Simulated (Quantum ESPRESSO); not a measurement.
# Zone-centre vibrations of NaHO

NaHO in the trigonal space group R3m, with a = 3.757 Å and c = 7.393 Å. Zone-centre modes computed with PBEsol in Quantum ESPRESSO (a plane-wave cutoff of 612 eV and 9 × 9 × 9 k-points), at the computed lattice constants. Each line is drawn with a width of 6 cm⁻¹, chosen for the plot; the lines are those of transverse modes, and the longitudinal ones of polar modes lie higher.

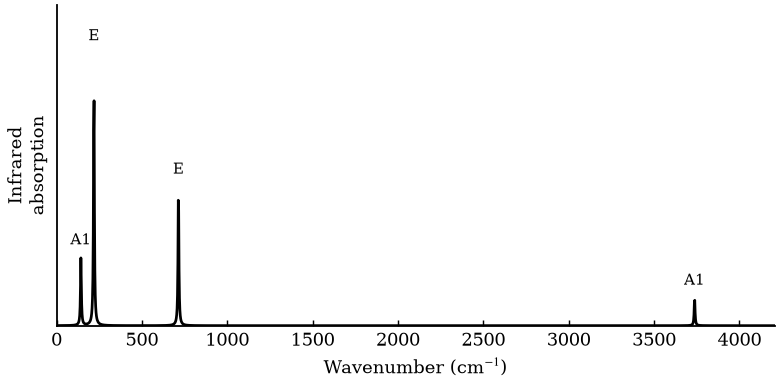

The primitive cell has three atoms, so there are 6 optical modes at the zone centre; they fall on four frequencies. The strongest infrared line is the E one at 218.9 cm⁻¹.

The run says nothing on whether this crystal structure is the stable one.

Measured cost of this study's runs, whether or not they are used above (PBEsol, NaHO, 3 atoms, k-mesh 9×9×9, cutoff 45 Ry), on shared hosts:

| program | run | hardware | wall time |
| --- | --- | --- | --- |
| Quantum ESPRESSO's pw.x | SCF | 4 MPI ranks of AMD EPYC 9R45 (Zen 5) | 3.2 s |
| Quantum ESPRESSO's ph.x | phonons by linear response | 4 MPI ranks of AMD EPYC 9R45 (Zen 5) | 48 s |
| Quantum ESPRESSO's dynmat.x | zone-centre modes, IR and Raman | 1 thread of AMD EPYC 9R45 (Zen 5) | 0.71 s |

Each time is that of one step. Some steps read the files of earlier runs, which need not all be listed here.

[This study's Quantum ESPRESSO runs used version 7.5.]
